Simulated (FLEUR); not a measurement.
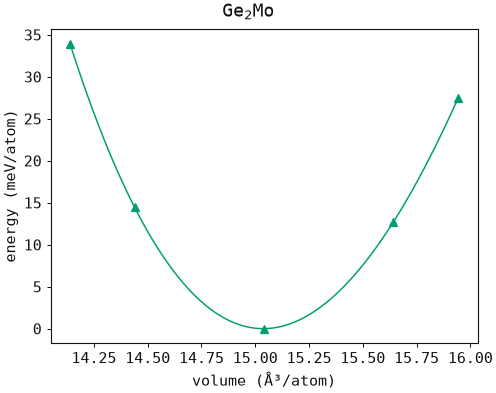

Energy against volume for Ge₂Mo, space group I4/mmm (No. 139).

A third-order Birch–Murnaghan fit gives V0 = 15.04 Å³/atom, B0 = 180 GPa and B′ = 4.7. The energy is 33.95 meV/atom at volume 14.14 Å³/atom and 27.49 meV/atom at 15.94 Å³/atom; the lowest computed point is at volume 15.04 Å³/atom (0.00 meV/atom), and no other minimum shows.

Computed with FLEUR MaX-R8.1 (later development tree): all-electron LAPW DFT, no spin polarisation; energies at scaled volumes of the given cell, shape and fractions fixed, counted from the fit's minimum, third-order Birch-Murnaghan fit. Level: r2SCAN.

- k mesh: 11×11×11
- occupations: Fermi–Dirac
- smearing width: 0.05 eV
- potentials: all electron
- program settings: basis FLAPW, kmax 4.36 1/bohr

Cell as given: a = 4.719 Å, b = 4.719 Å, c = 4.719 Å, α = 138.80°, β = 138.80°, γ = 59.67°; 3 atoms.

Keep in mind: shape and atomic fractions are frozen while scaling, which makes layered, chain and framework solids too stiff.
